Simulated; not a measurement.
# Band structure of CdSe

Cadmoselite (CdSe), hexagonal, space group P6₃mc (No. 186), a = 4.321 Å and c = 7.064 Å. The bands below were computed with PBE (a plane-wave cutoff of 420 eV and 9 × 9 × 6 k-points). Dots are the computed points. Zero is the top of the valence band.

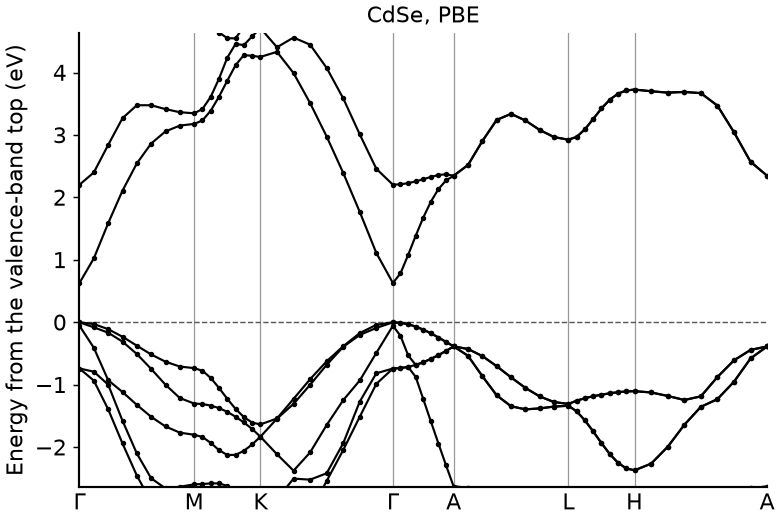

**Where on the path does the valence band peak?** At Γ.

**Where does the lowest empty state lie?** At Γ.

**Is the gap on this path direct, and how large is it?** Direct, 0.63 eV.

PBE as a rule gives too small a gap, so the measured one is probably larger. The run leaves out spin–orbit coupling, which splits some of these bands by up to a few tenths of an eV.

Run times and hardware (PBE+D3(BJ), CdSe, 4 atoms, k-mesh 9×9×6, cutoff 420 eV), all on 4 threads of Arm Neoverse V2, shared host:

| run | dense mesh | wall time |
| --- | --- | --- |
| SCF | – | 6 s |
| SCF, dense-mesh levels and bands, from a saved state | 18×18×8 | 25 s |
